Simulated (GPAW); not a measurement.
# Cost against accuracy in the optics of PbS (Galena)

Settings are changed, step by step, from a base run on PbS (Galena). The cell comes from an older database entry, whose edges can differ from later determinations, mostly by under a per cent.

Method: DFT, PBE, plane-wave PAW (GPAW data sets), scalar-relativistic, RPA, optical limit, in GPAW 26.7.0.

The database entry behind the starting cell differs from later determinations by our own check (about 0.1 % short), so it need not match the best structure at ambient conditions.

## 1. Starting point

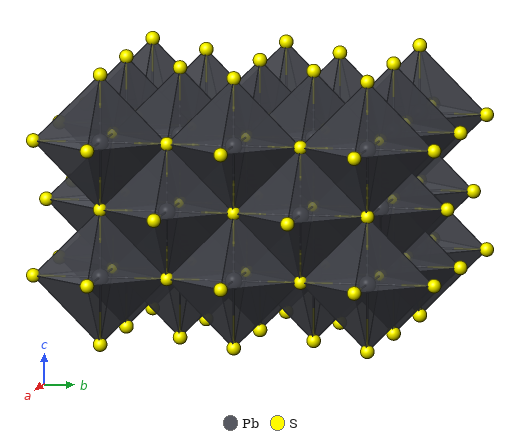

Start, viewed slightly off an axis; lead dark grey, sulfur yellow. 2×2×1 cells are drawn. This picture shows the conventional cell, with its axes. Some periodic images of atoms are drawn too.

## 2. Ground state

The self-consistent density comes first; it also tells whether there is a gap, which decides the occupations and the need for a Drude term.

This step: DFT, PBE, plane-wave PAW (GPAW data sets), scalar-relativistic, ground state (GPAW 26.7.0).

Contents of gs.py:

```python
from ase import Atoms
from ase.dft.bandgap import bandgap
from gpaw import GPAW, PW, FermiDirac

atoms = Atoms(['Pb', 'S'],
              cell=[[0.000000000000, 2.965750000000, 2.965750000000],
                    [2.965750000000, 0.000000000000, 2.965750000000],
                    [2.965750000000, 2.965750000000, 0.000000000000]],
              scaled_positions=[[0.000000000000, 0.000000000000, 0.000000000000],
                                [0.500000000000, 0.500000000000, 0.500000000000]],
              pbc=[True, True, True])
atoms.calc = GPAW(mode=PW(500), xc='PBE', kpts={'size': (7, 7, 7), 'gamma': True},
                  occupations=FermiDirac(0.05), maxiter=150, txt='gs.txt')
print('energy (eV)', atoms.get_potential_energy())
print('Fermi level (eV)', atoms.calc.get_fermi_level())
print('valence electrons', atoms.calc.get_number_of_electrons())
print('gap (eV)', bandgap(atoms.calc, output=None)[0])
print('direct gap (eV)', bandgap(atoms.calc, direct=True, output=None)[0])
atoms.calc.write('gs.gpw')
```

Run with:

```sh
OMP_NUM_THREADS=1 python gs.py
```

Numbers of over 12 decimals in the logs are rounded to 6 here.

Log:

```text
__  _  _
 | _ |_)|_||  |
 |__||  | ||/\| - 26.7.0

Versions:
  Python: 3.12.14
  ASE:    3.29.0
  Numpy:  2.5.5
  Scipy:  1.18.1
  Libxc:  7.0.0

Input parameters:
  mode=PW(ecut=500.0),
  kpts=MonkhorstPack(size=(7, 7, 7), gamma=True),
  maxiter=150,
  occupations=Occupations(name='fermi-dirac', width=0.05, fixmagmom=False),
  xc=XC(name='PBE')

Diagonalizing LCAO Hamiltonian
Converting LCAO to pw mode

[...]
|          2 |       -10.582 |     2.000 |
|          3 |       -10.573 |     2.000 |
[...]
|         11 |        11.415 |     0.000 |
|         12 |        11.415 |     0.000 |

Gap: 0.930 eV
Transition (v -> c):
  (s=0, k=19, n=9, [0.43, 0.43, 0.43]) -> (s=0, k=19, n=10, [0.43, 0.43, 0.43])
No difference between direct/indirect transitions

--- standard output ---
energy (eV) -8.966399
Fermi level (eV) 6.459980
valence electrons 20.0
gap (eV) 0.930054
direct gap (eV) 0.930054
[key lines of the parts left out:]
Converged in 9 steps
Free energy:      -8.966401
dipole moment: (-25.073549, -25.073549, -25.073549)  # |e|*Ang
```

Run time: 9.1 s. Hardware: 1 thread of Arm Neoverse V1, shared host; peak memory 0.14 GiB.

Read-outs, printed or worked out from the files:

- energy: -8.966 eV
- Fermi energy: 6.460 eV
- gap on the k-mesh: 0.9301 eV
- direct gap on the mesh: 0.9301 eV
- electrons: 20

There is a gap, 0.93 eV on this mesh (points off the mesh can give less), so no carriers' term is needed.

## 3. Bands for the response

At the fixed density, many empty bands are solved on the mesh of the response, since the spectrum sums over them.

This step: DFT, PBE, plane-wave PAW (GPAW data sets), scalar-relativistic, bands at fixed density (GPAW 26.7.0).

Contents of nscf.py:

```python
from ase.dft.bandgap import bandgap
from gpaw import GPAW, FermiDirac

calc = GPAW('gs.gpw').fixed_density(kpts={'size': (10, 10, 10), 'gamma': True}, nbands=43, convergence={'bands': 37},
                                    occupations=FermiDirac(0.001), txt='nscf.txt')
print('gap (eV)', bandgap(calc, output=None)[0])
print('direct gap (eV)', bandgap(calc, direct=True, output=None)[0])
print('top band over the Fermi level (eV)', min(calc.get_eigenvalues(kpt=k)[36] for k in range(len(calc.get_ibz_k_points()))) - calc.get_fermi_level())
calc.write('full.gpw', mode='all')
```

Run with:

```sh
OMP_NUM_THREADS=1 python nscf.py
```

Log:

```text
Diagonalizing LCAO Hamiltonian
Converting LCAO to pw mode
convergence criteria:
- Maximum integral of absolute [eigenst]ate change: 4e-08 eV^2 / valence electron
maximum number of iterations: 150

SCF iterations
|iter     |      energy | eigst |  dens |
|iter:   1||             | +3.62 |       |
|iter:   2||             | +2.21 |       |
|iter:   3||             | +1.30 |       |
[...]
|iter:  16||             | -6.93 |       |
|iter:  17||             | -7.35 |       |
|iter:  18||             | -7.80c|       |
SCF steps: 18
  __  _  _
 | _ |_)|_||  |
 |__||  | ||/\| - 26.7.0

Versions:
  Python: 3.12.14
  ASE:    3.29.0
  Numpy:  2.5.5
  Scipy:  1.18.1
  Libxc:  7.0.0

Input parameters:
  mode=PW(ecut=500.0),
  convergence={'bands': 37},
  gpts=array([24, 24, 24]),
  kpts=MonkhorstPack(size=(10, 10, 10), gamma=True),
  maxiter=150,
  nbands=43,
  occupations=Occupations(name='fermi-dirac', width=0.001, fixmagmom=False),
  parallel={},
  xc=XC(name='PBE')

--- standard output ---
gap (eV) 0.310103
direct gap (eV) 0.310103
top band over the Fermi level (eV) 29.343484
```

Elapsed: 95 s, on 1 thread; peak memory 0.2 GiB.

Read-outs, printed or worked out from the files:

| Quantity | Value |
| --- | --- |
| gap on the k-mesh | 0.3101 eV |
| direct gap on the mesh | 0.3101 eV |

## 4. Dielectric function, RPA

Transitions between filled and empty bands, summed over the zone, give the optical response, so mesh, band count and broadening shape it.

The induced potential is part of this response.

This step: DFT, PBE, plane-wave PAW (GPAW data sets), scalar-relativistic, RPA, optical limit (GPAW 26.7.0).

Contents of df.py:

```python
from gpaw.response.df import DielectricFunction

df = DielectricFunction('full.gpw', frequencies={'type': 'nonlinear', 'domega0': 0.03, 'omega2': 8},
                        ecut=60,
                        eta=0.1,
                        nbands=37,
                        txt='df.txt')
for direction in ['x']:
    df.get_dielectric_function(xc='RPA', direction=direction, filename=f'df_{direction}.csv')
```

Run with:

```sh
OMP_NUM_THREADS=1 python df.py
```

Log:

```text
Using integrator: PointIntegrator
NonLinearFrequencyDescriptor(from 0.000 to 49.845 eV, 465 points)
Nonperiodic BCs:  [False False False]
Using integrator: PointIntegrator
NonLinearFrequencyDescriptor(from 0.000 to 49.845 eV, 465 points)
Nonperiodic BCs:  [False False False]

Calculating chi0 body with:
    Ground state adapter containing:
    Number of spins: 1
    Number of kpoints: 1000
    Number of irreducible kpoints: 47
    Number of completely occupied states: 10
    Number of partially occupied states: 10

    Linear response parametrization:
    q_c: [0.0, 0.0, 0.0]
[...]
Calculating chi0 optical extensions with:
    Ground state adapter containing:
    Number of spins: 1
    Number of kpoints: 1000
    Number of irreducible kpoints: 47
    Number of completely occupied states: 10
    Number of partially occupied states: 10

    Linear response parametrization:
    Number of frequency points: 465
    Planewave cutoff: 60.0
    Number of bands: 37
    Number of planewaves: 59
    Broadening (eta): 0.1
Integrating chi0 head and wings.

Symmetries of q_c:
    Direct symmetries (Uq -> q): 48
    Indirect symmetries (TUq -> q): 0
In total 48 allowed symmetries.

47 groups of equivalent kpoints. 95.3% reduction.

Integral kind: spectral function wings
```

Wall time 12 s (1 thread); peak memory 0.3 GiB.

Numbers from this step:

```
electronic dielectric constant ε∞, mean over x, y and z (by symmetry where fewer were run) : 20.95
```

The Im ε, E ∥ x has structure finer than the step of the table below, so its rows give means over 2 eV, whole bins alone (the curve runs from 0 to 21.9 eV). Peaks (eV: height): 0.3: 8.84, 2.8: 37.0, 3.9: 23.2.

Sum at mesh points, not converged in k; values under the direct gap are tails of Lorentzian lines. The Im ε, E ∥ x by photon energy; means over each step:

```
photon energy (eV)  Im ε, E ∥ x
                 2         14.4
                 4         12.6
                 6         3.39
                 8         2.27
                10         1.70
                12         1.31
                14        0.717
                16        0.364
                18        0.448
                20        0.613
```

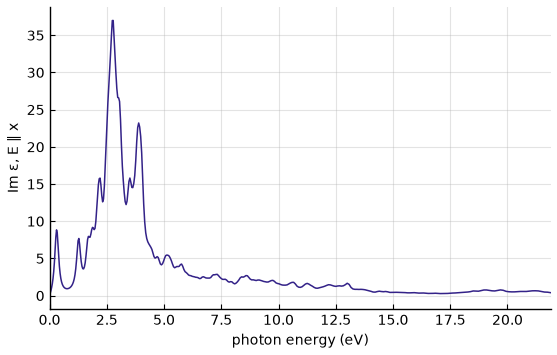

Im ε, E ∥ x against photon energy.

## 5. ALDA kernel

ALDA on top of RPA lets exchange and correlation respond too.

This step: DFT, PBE, plane-wave PAW (GPAW data sets), scalar-relativistic, linear-response TDDFT with the ALDA kernel, optical limit (GPAW 26.7.0).

Changes to df.py since step 4:

```diff
@@ -8,2 +8,2 @@
 for direction in ['x']:
-    df.get_dielectric_function(xc='RPA', direction=direction, filename=f'df_{direction}.csv')
+    df.get_dielectric_function(xc='ALDA', direction=direction, filename=f'df_{direction}.csv')
```

Run with:

```sh
OMP_NUM_THREADS=1 python df.py
```

Log:

```text
Using integrator: PointIntegrator
NonLinearFrequencyDescriptor(from 0.000 to 49.845 eV, 465 points)
Nonperiodic BCs:  [False False False]
Using integrator: PointIntegrator
NonLinearFrequencyDescriptor(from 0.000 to 49.845 eV, 465 points)
Nonperiodic BCs:  [False False False]

Calculating chi0 body with:
    Ground state adapter containing:
    Number of spins: 1
    Number of kpoints: 1000
    Number of irreducible kpoints: 47
    Number of completely occupied states: 10
    Number of partially occupied states: 10

    Linear response parametrization:
    q_c: [0.0, 0.0, 0.0]
[...]
Calculating chi0 optical extensions with:
    Ground state adapter containing:
    Number of spins: 1
    Number of kpoints: 1000
    Number of irreducible kpoints: 47
    Number of completely occupied states: 10
    Number of partially occupied states: 10

    Linear response parametrization:
    Number of frequency points: 465
    Planewave cutoff: 60.0
    Number of bands: 37
    Number of planewaves: 59
    Broadening (eta): 0.1
Integrating chi0 head and wings.

Symmetries of q_c:
    Direct symmetries (Uq -> q): 48
    Indirect symmetries (TUq -> q): 0
In total 48 allowed symmetries.

47 groups of equivalent kpoints. 95.3% reduction.

Integral kind: spectral function wings
```

The job ended after 14 s (1 thread; peak memory 0.78 GiB).

This step gave:

| Item | Value |
| --- | --- |
| electronic dielectric constant ε∞, mean over x, y and z (by symmetry where fewer were run) | 21.50 |

The Im ε has structure finer than the step of the table below, so its rows give means over 1 eV, whole bins alone (the curve runs from 0 to 21.9 eV). Peaks (eV: height): base run 0.3: 8.84, 2.8: 37.0, 3.9: 23.2; ALDA kernel 0.3: 8.93, 2.7: 39.0, 3.8: 23.2.

The runs together. Im ε against photon energy; means over each step:

| photon energy (eV) | base run | ALDA kernel |
| --- | --- | --- |
| 1 | 2.83 | 2.92 |
| 2 | 11.1 | 11.7 |
| 3 | 24.1 | 25.1 |
| 4 | 14.0 | 14.0 |
| 5 | 4.83 | 4.75 |
| 6 | 3.19 | 3.17 |
| 7 | 2.53 | 2.67 |
| 8 | 2.04 | 2.26 |
| 9 | 2.16 | 2.36 |
| 10 | 1.67 | 1.83 |
| 11 | 1.44 | 1.56 |
| 12 | 1.23 | 1.33 |
| 13 | 1.21 | 1.14 |
| 14 | 0.651 | 0.595 |
| 15 | 0.463 | 0.442 |
| 16 | 0.362 | 0.347 |
| 17 | 0.293 | 0.311 |
| 18 | 0.429 | 0.484 |
| 19 | 0.669 | 0.694 |
| 20 | 0.598 | 0.586 |
| 21 | 0.593 | 0.595 |

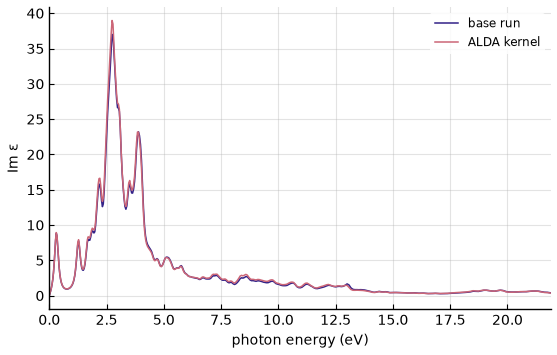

Im ε against photon energy.

ε∞ goes from 21.0 to 21.5, at about the same cost with the bands' step included (this step alone took 14 s, against 12 s).

## 6. Outcome

| Property | Result |
| --- | --- |
| electronic dielectric constant ε∞, mean over x, y and z (by symmetry where fewer were run) (RPA) | 21.0 |

**Reading.** ε∞ moves in “ALDA kernel” (+3 %). On the mesh the gap is 0.31 eV and the least direct gap 0.31 eV. In the base spectrum excitons and phonon-assisted transitions are missing; PBE gaps are as a rule too small, which pulls the onset down and ε∞ up, while the missing spin-orbit coupling works the other way with such heavy atoms. Spin-orbit coupling is left out although heavy atoms are present. In the base run the sum runs over mesh points 0.18 Å⁻¹ apart with no interpolation, so peaks are partly noise of the mesh; over so small a direct gap single mesh points weigh heavily, so ε∞, n and their changes from run to run can be far off.

[Machine, clock and banner lines and Python warnings are left out of the logs.]

[Logs are printed without paths, hosts, clocks, repeated set-up lines and the standing remarks that a program may print on its own settings, such as how far it seeks lower states.]

[Hosts, paths, dates, database ids (printed as entryN), source tags and the programs' standing remarks are cut or masked in the printed files.]
